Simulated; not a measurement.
Consider GdSi2Ru2, space group I4/mmm.

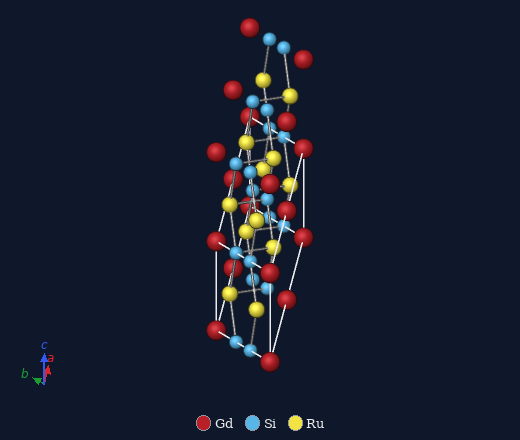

The structure (gadolinium red, silicon blue, ruthenium yellow). 1×1×2 cells are drawn. Some periodic images of atoms are drawn too.

```xyz
10
Lattice="-4.1762 4.1762 9.6072 0.0000 0.0000 9.6072 0.0000 4.1762 0.0000" Properties=species:S:1:pos:R:3 pbc="T T T"
Gd    0.0000    0.0000    0.0000
Gd   -2.0881    2.0881    4.8036
Si    0.0000    0.0000    3.5210
Si   -2.0881    2.0881    8.3246
Si    0.0000    0.0000    6.0861
Si   -2.0881    2.0881   10.8897
Ru   -2.0881    4.1762   12.0090
Ru    0.0000    2.0881    7.2054
Ru    0.0000    2.0881    2.4018
Ru   -2.0881    4.1762    7.2054
```

Computed with an electronic-structure code: LDA with U = 4.8 eV on Gd f; plane-wave spin-polarised DFT, collinear, default PAW files, self-consistent single point. Settings: cutoff 420 eV, 8×16×16 k-mesh, Fermi-Dirac occupations, smearing width 0.15 eV, search for lower states off, initial order antiferro q=(1/2,1/2,1/2) +-, supercell matrix ([2, 0, 0], [1, 1, 0], [1, 0, 1]), start orbitals atoms, PAW set soft 2, starting moments 7 -7 0 0 0 0 0 0 0 0 μB. Functional: LDA with U = 4.8 eV on Gd f. The cell is a computed entry of a database, at its computed volume; whether it is the phase that this substance takes at low temperature was not checked, so the results belong to this structure alone. The program's own search for lower states was off in the run that this rests on. The 4f shell is half filled, so it carries no orbital moment to first order.

Question: What does the calculation give for the site moment?

By Hund's rule a half-filled 4f shell holds seven parallel spins, so Gd carries about 7 μB. Opposed moments of equal size cancel, so the cell has no net moment. Symmetry leaves 3 kinds of site among the 10 atoms, and equivalent atoms carry values of equal size. Of the site moment by atom, the largest in size is 7.06 μB, on Gd1.

Site moment by atom:

```csv
atom,site moment (μB)
Gd1,7.06
Gd2,-7.06
Si3,0.01
Si4,-0.01
Si5,0.01
Si6,-0.01
Ru7,0.00
Ru8,0.00
Ru9,0.00
Ru10,0.00
```

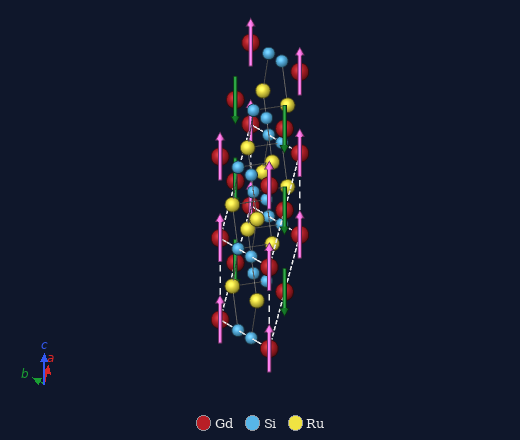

Site moment as arrows, the longest 7.06 μB. Up and down stand for the sign. Arrows give size and sign along the axis of quantisation, drawn up and down the page. The two directions have two colours. 1×1×2 cells are drawn.

The run (SCF, LDA+U, spin-polarised, GdSi2Ru2, 10 atoms, k-mesh 8×16×16, cutoff 420 eV) took 2 min on 4 threads of Arm Neoverse V2, shared host.

[Logs and program files are shortened in this print: banners, set-up blocks, solver, clock and traceback lines can be left out without a mark of their own.]

[Logs are printed without paths, hosts, clocks, repeated set-up lines and the standing remarks that a program may print on its own settings, such as how far it seeks lower states.]

[Hosts, paths, dates, database ids (printed as entryN), source tags and the programs' standing remarks are cut or masked in the printed files.]

[Where a cell is said to come from a database of computed structures, the database is the Materials Project.]
